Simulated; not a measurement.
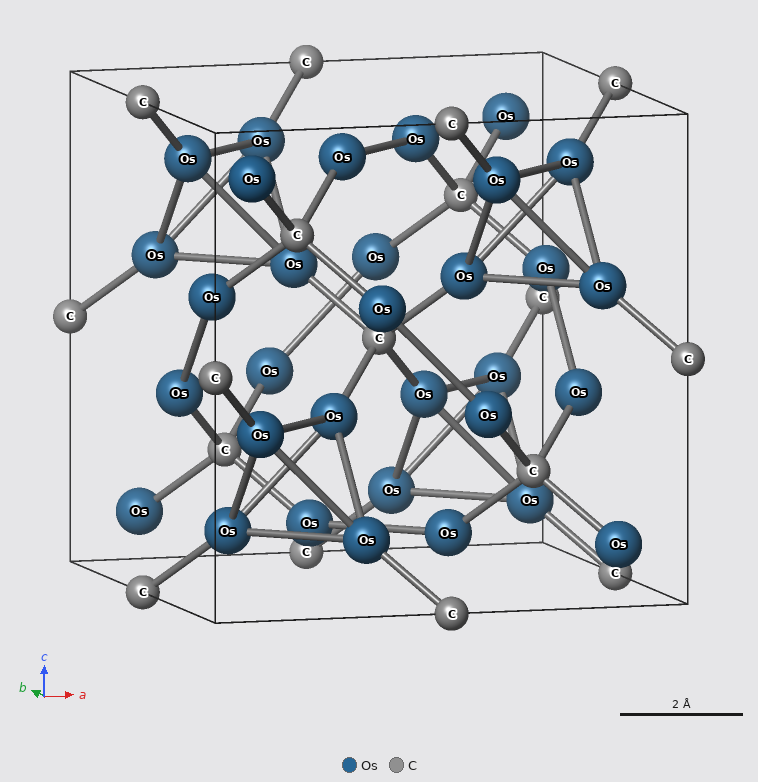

The input geometry (ball-and-stick view of the cell 4 times as large as that of the calculation, set on its symmetry axes, seen slightly off an axis). Near neighbours in the crystal (not all of them lie inside the picture): Os has 1 C at 1.95 Å and 3 Os at 2.59 Å; C has 4 Os at 1.95 Å.

Geometry relaxation, with input and output: Os$_{4}$C (part 1 of 2)

Os$_{4}$C (Fd-3m, 10 atoms in the cell), computed with DFT, PBE, plane waves, PAW, no spin polarisation.

The structure was made by a generator, so it may or may not be a known phase.

Input file
```yaml
crystal:
  lattice:
    - [0.0, 4.0832968867, 4.0832968867]
    - [4.0832968867, 0.0, 4.0832968867]
    - [4.0832968867, 4.0832968867, 0.0]
  atoms:
    - { symbol: Os, position: [0.8878453985, 0.8878453985, 0.8878453985] }
    - { symbol: Os, position: [0.8878453985, 0.8878453985, 0.3364638045] }
    - { symbol: Os, position: [0.8878453985, 0.3364638045, 0.8878453985] }
    - { symbol: Os, position: [0.3621546015, 0.3621546015, 0.9135361955] }
    - { symbol: Os, position: [0.3621546015, 0.3621546015, 0.3621546015] }
    - { symbol: Os, position: [0.3364638045, 0.8878453985, 0.8878453985] }
    - { symbol: Os, position: [0.3621546015, 0.9135361955, 0.3621546015] }
    - { symbol: Os, position: [0.9135361955, 0.3621546015, 0.3621546015] }
    - { symbol: C, position: [0.5, 0.5, 0.5] }
    - { symbol: C, position: [0.75, 0.75, 0.75] }
basis:
  ecutwfc: 420
kpoints:
  mp_grid: { grid: [8, 8, 8] }
hamiltonian:
  xc: pbe
scf:
  occupations: { method: cold, width: 0.005 }
output:
  forces: true
  eigenvalues: true
  stress: true
relax:
  adjacent_minimum: "off"
  f_tol: 0.01
  max_steps: 80
  cell: { stress_tol: 0.05 }
```

Machine: 1 thread of Intel Xeon (Sapphire Rapids), 16 GiB of memory available, shared host.

Run as:
```bash
dft run input.yaml --threads 1 --pin off --max-ram 2560MiB --backend cpu --events-out ev --progress --plain --runs-dir out
```

Output
```
Engine: dft, x86_64-unknown-linux-gnu
Pseudopotentials: kind: paw
Pseudopotential: Os, paw, valence charge 16, recommended cutoff 420 eV (normal), Os.paw
Pseudopotential: C, paw, valence charge 4, recommended cutoff 420 eV (normal), C.paw
Functional definition: PBE
  parameter kappa = 0.804
  parameter beta = 0.06672455060314922
  exchange = pbe_x(kappa = kappa, mu = beta*pi^2/3)
  correlation = pbe_c(beta = beta)
Crystal: 10 atoms, lattice volume = 136.164 Å³
Basis set: ecut = 420 eV, 2685 PW (Γ), exchange–correlation on 80×80×80 points (8 copies of the dense FFT grid, shifted against one another)
Bands: 82, of which v1, the nominal top of the filled ones, is band 68 counted from 1 (67 counted from 0)
Symmetry: 48 space group operations
Space group: Fd-3m (ITA 227), of the structure as read, at distance tolerance 5.1e-5 Å
k-points: 29 of 512
Non-local potential: Os, projectors of the file, l = 0: 3, l = 1: 2, l = 2: 2, l = 3: 1
Non-local potential: C, projectors of the file, l = 0: 2, l = 1: 2, l = 2: 1
PAW form: soft (Blöchl's): semilocal exchange-correlation on the pseudo side does not see the compensation charge
PAW one-centre angular grid: Os, 590 points (default); XC on 64 Gauss nodes
PAW one-centre angular grid: C, 110 points (default); XC on 64 Gauss nodes
Initial density: superposition of atomic densities (neutral atoms: chi_scale 0, normalization atom), corrected by the library's trained network
Initial wavefunctions: pseudopotential atomic-orbital guess
Functional: x = pbe(κ = 0.804, μ = 0.2195149727645171), c = pbe(β = 0.06672455060314922)
SCF iter   1: F=—  HF=-91571.398893 eV  |F-HF|=—  |Δ(HF+E_count)|=         —  Δρ=1.18e-2  dr2=1.47e-1  ethr=1.77e-3  ⟨swp⟩=5.4  Hψ=7456  notcnv=0  defer=63
preconditioner: auto → Resta (q_TF=auto, 2.728 Å⁻¹)  ε∞=20.3  [insulator: Δε(μ)=0.009 eV  Ē_g=6.150 eV  σ=0.005 eV  W_gap=0.89  n_scr=58 (ndim 8)  ℏωp=27.0 eV  f_vac=0.000  D(μ)=2.94/eV (n_scr^D=14)  ε∞_Penn≈20.3]
SCF iter   2: F=—  HF=-91571.395867 eV  |F-HF|=—  |Δ(HF+E_count)|=   3.03e-3  S|Δr|=    0.00e0  Δρ=6.49e-3  dr2=4.20e-2  ethr=1.08e-4  ⟨swp⟩=2.0  Hψ=2930  notcnv=0  defer=169
SCF iter   3: F=—  HF=-91571.395832 eV  |F-HF|=—  |Δ(HF+E_count)|=   3.41e-5  S|Δr|=    0.00e0  Δρ=6.67e-4  dr2=3.67e-4  ethr=3.09e-5  ⟨swp⟩=2.0  Hψ=3378  notcnv=0  defer=225
SCF iter   4: F=—  HF=-91571.395853 eV  |F-HF|=—  |Δ(HF+E_count)|=   2.04e-5  S|Δr|=    0.00e0  Δρ=1.24e-4  dr2=1.47e-5  ethr=2.70e-7  ⟨swp⟩=2.0  Hψ=3129  notcnv=0  defer=225
SCF iter   5: F=—  HF=-91571.395843 eV  |F-HF|=—  |Δ(HF+E_count)|=   1.01e-5  S|Δr|=    0.00e0  Δρ=3.43e-5  dr2=1.45e-6  ethr=1.08e-8  ⟨swp⟩=2.8  Hψ=3172  notcnv=0  defer=225
SCF iter   6: F=-91571.395843 eV  HF=-91571.395843 eV  |F-HF|=5.06e-9  |Δ(HF+E_count)|=   2.08e-7  S|Δr|=    0.00e0  Δρ=6.80e-6  dr2=6.00e-8  ethr=7.35e-11  ⟨swp⟩=6.9  Hψ=9687  notcnv=0
SCF 1 converged in 6 iterations: F = -91571.395843 eV  dr2 = 6.00e-8
  greatest PAW one-centre occupation: 1.000 electrons in one spin orbital (limit 2), on the Os atom at site 7 (counted from 0), in its partial waves of l = 0
relax step   1: F+E_penalty+E_count = -91571.39584297 eV  Δ(F+E_penalty+E_count) = +0.000e0 eV  max|allowed force component| = 2.907e-2 eV/Å  Δτ_max = 0.0000 Å  P = +0.220 GPa  Ω = 136.164 Å³  (6 SCF iters, dr2 threshold 1.00e-7 eV, accepted)
Crystal: 10 atoms, lattice volume = 136.272 Å³
Initial density: handed on by an earlier stage of this run
Initial wavefunctions: those handed on with the density
iter 1 solved again at ethr=1.74e-7 eV; its pass at ethr=3.10e-3 eV (dr2=2.36e-4 eV) is discarded
SCF iter   1: F=—  HF=-91571.396081 eV  |F-HF|=—  |Δ(HF+E_count)|=         —  Δρ=3.14e-4  dr2=2.35e-4  ethr=1.74e-7  ⟨swp⟩=2.1  Hψ=6923  notcnv=0
preconditioner: auto → Resta (q_TF=auto, 2.727 Å⁻¹)  ε∞=20.2  [insulator: Δε(μ)=0.022 eV  Ē_g=6.152 eV  σ=0.005 eV  W_gap=0.94  n_scr=58 (ndim 8)  ℏωp=27.0 eV  f_vac=0.000  D(μ)=7.47/eV (n_scr^D=64)  ε∞_Penn≈20.2]
SCF iter   2: F=—  HF=-91571.396056 eV  |F-HF|=—  |Δ(HF+E_count)|=   2.51e-5  S|Δr|=    0.00e0  Δρ=1.56e-4  dr2=6.42e-5  ethr=1.73e-7  ⟨swp⟩=1.8  Hψ=2545  notcnv=0
SCF iter   3: F=—  HF=-91571.396033 eV  |F-HF|=—  |Δ(HF+E_count)|=   2.23e-5  S|Δr|=    0.00e0  Δρ=1.53e-5  dr2=3.26e-7  ethr=4.72e-8  ⟨swp⟩=2.0  Hψ=3378  notcnv=0
SCF iter   4: F=-91571.396033 eV  HF=-91571.396033 eV  |F-HF|=3.68e-9  |Δ(HF+E_count)|=   2.70e-8  S|Δr|=    0.00e0  Δρ=3.04e-6  dr2=8.66e-9  ethr=8.89e-11  ⟨swp⟩=4.9  Hψ=8240  notcnv=0
SCF 2 converged in 4 iterations: F = -91571.396033 eV  dr2 = 8.66e-9
relax step   2: F+E_penalty+E_count = -91571.39603333 eV  Δ(F+E_penalty+E_count) = -1.904e-4 eV  max|allowed force component| = 2.541e-4 eV/Å  Δτ_max = 0.0011 Å  P = -0.009 GPa  Ω = 136.272 Å³  energy of the carried Pulay correction = -9.729e-5 eV  (4 SCF iters, dr2 threshold 1.21e-7 eV, accepted)
Initial wavefunctions: pseudopotential atomic-orbital guess (no wavefunctions were taken with the density)
iter 1 solved again at ethr=1.12e-7 eV; its pass at ethr=3.10e-3 eV (dr2=1.52e-4 eV) is discarded
SCF iter   1: F=—  HF=-91571.396169 eV  |F-HF|=—  |Δ(HF+E_count)|=         —  Δρ=5.13e-6  dr2=1.71e-8  ethr=1.12e-7  ⟨swp⟩=3.6  Hψ=13706  notcnv=0
eigensolver tolerance schedule: the retry pair's looser diagonalisation over-reported the residual by 8929.11 of it (diagonalisation noise at 0.48 of the residual, at the tolerance the schedule requests for it); recorded, not acted on — ethr = c·dr2/N_el stays at c = 1.0e-1
preconditioner: auto → Resta (q_TF=auto, 2.727 Å⁻¹)  ε∞=20.2  [insulator: Δε(μ)=0.023 eV  Ē_g=6.152 eV  σ=0.005 eV  W_gap=0.94  n_scr=58 (ndim 8)  ℏωp=27.0 eV  f_vac=0.000  D(μ)=7.63/eV (n_scr^D=64)  ε∞_Penn≈20.2]
SCF iter   2: F=—  HF=-91571.396166 eV  |F-HF|=—  |Δ(HF+E_count)|=   2.82e-6  S|Δr|=    0.00e0  Δρ=2.60e-6  dr2=4.01e-9  ethr=1.26e-11  ⟨swp⟩=3.0  Hψ=4937  notcnv=0
SCF iter   3: F=—  HF=-91571.396166 eV  |F-HF|=—  |Δ(HF+E_count)|=  1.16e-10  S|Δr|=    0.00e0  Δρ=5.21e-7  dr2=3.59e-10  ethr=2.95e-12  ⟨swp⟩=2.0  Hψ=3302  notcnv=0
SCF iter   4: F=-91571.396166 eV  HF=-91571.396166 eV  |F-HF|=7.28e-11  |Δ(HF+E_count)|=  5.82e-11  S|Δr|=    0.00e0  Δρ=1.32e-7  dr2=2.76e-11  ethr=1.00e-12  ⟨swp⟩=4.0  Hψ=7436  notcnv=0
SCF 3 converged in 4 iterations: F = -91571.396166 eV  dr2 = 2.76e-11
relax step   3: F+E_penalty+E_count = -91571.39616583 eV  Δ(F+E_penalty+E_count) = -1.325e-4 eV  max|allowed force component| = 2.604e-4 eV/Å  Δτ_max = 0.0000 Å  P = -0.009 GPa  Ω = 136.272 Å³  stress off target by 8.80e-3 GPa  SCF on the basis re-selected at this cell (its energy is not comparable with the rows above)  (4 SCF iters)
```

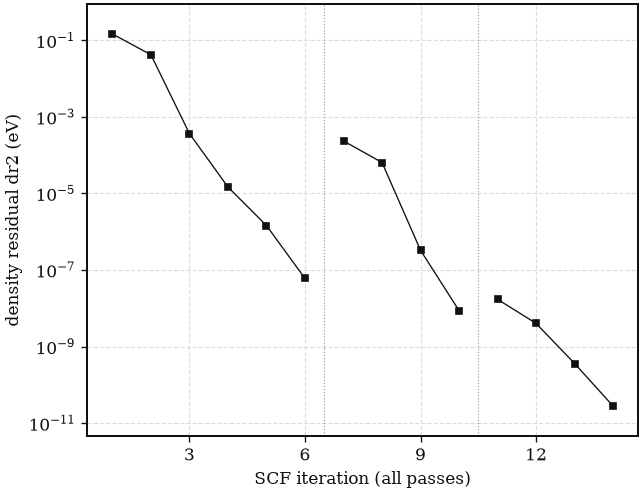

Convergence of the self-consistent field: density residual dr2 against the SCF iteration. The dotted lines part the SCF passes of the relaxation: geometry steps, rejected trials and re-solves on a re-selected basis. The passes take 6, 4 and 4 iterations.

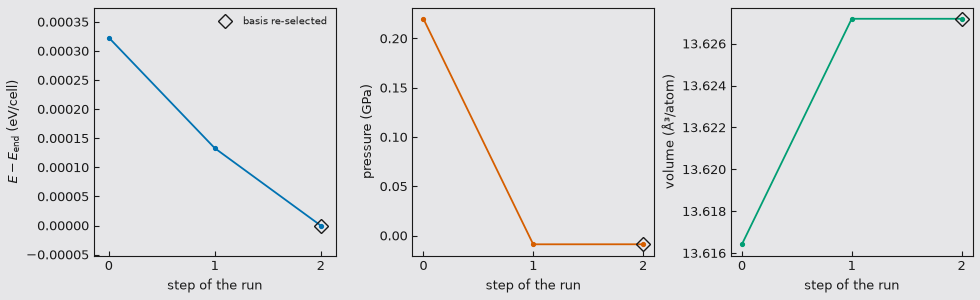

Progress of the relaxation, step by step (the first geometry is step 0 here and step 1 in the log). The energy falls by 0.2 meV per cell of the calculation in 1 geometry step. The largest force component goes from 0.029 to 0.00026 eV/Å. The pressure goes from 0.22 to −0.01 GPa. No atom moves by more than 0.005 Å relative to the cell. The volume changes by +0.1 %, with a = b = c 8.167 → 8.169 Å (0.0 %). The space group stays Fd-3m (No. 227). A last SCF at the same geometry on a re-selected plane-wave basis shifts the energy by −0.1 meV per cell of the calculation.

```
basis re-selected at this cell: Δ(F+E_penalty+E_count) = -1.325e-4 eV, ΔP = +0.000 GPa vs the last step (what re-selecting the basis moved, of the pressure what is left beyond the Pulay correction that the steps carried, after the strain that the cell walked since its last selection, with what the two solves' SCF thresholds leave and, on support functions, any second-order correction that the steps lacked; it is no measure of the basis error at this ecutwfc). This SCF's stress stands 8.80e-3 GPa from its target on what of the cell is left free (relax.cell.stress_tol is 5.00e-2 GPa) and its largest allowed force component is 2.60e-4 eV/Å (relax.f_tol is 1.00e-2 eV/Å): within both
SCF converged after 4 iterations
Stability not checked: this state was not tested for a lower state beside it, because cold or Methfessel-Paxton smearing, or corrected tetrahedra, fill the levels in a way that the test cannot read (fill_not_monotonic; see scf.lower_state_search)
Free energy (F): -91571.396166 eV
Harris-Foulkes:  -91571.396166 eV  (|F-HF|=7.28e-11)
Internal energy: -91571.396242 eV  (E = F + TS)
E sigma→0 (E₀):  -91571.396191 eV
Entropy (-TS):   0.000077 eV (0.008 meV/atom)
Fermi energy:    21.819334 eV
Step filling:    the computed levels leave a gap of 0.0227 eV = 4.5 smearing widths at the electron count; against every level under it full and every level over it empty, smearing changes F+E_penalty+E_count by +0.048 meV and its σ→0 estimate by +0.022 meV
--- Per-component energies (eV) ---
  E_band       = -894.949964
  E_kinetic    = 4672.956804
  E_local      = -7855.378906  (includes V_loc(G=0)·N_el)
  E_nonlocal   = 40.700601
  E_hartree    = 3160.862383
  E_xc         = -2225.572482
  E_vxc        = -2385.798958  (∫ρ·V_xc dr)
  E_paw        = -72292.606644  (= ΣΔE_a)
  E_vpaw       = -1689.153634  (= ΣTr[D̂ρ^β])
  E_aug_tail   = -0.000466  (compensation charges beyond the density's cutoff)
  E_ewald      = -17072.357531
  E_smearing   = 0.000077  (= −TS)
  E_closure    = 0.000000  (closes the sum)
  Σ components = -91571.396166   (vs F -91571.396166, Δ=0.00e0)
```

Timing: the run behind this (10 atoms in its input) needed 31 s (wall time) on one thread of Intel Xeon Platinum 8488C (Sapphire Rapids). The machine was shared, and the program was a development build.
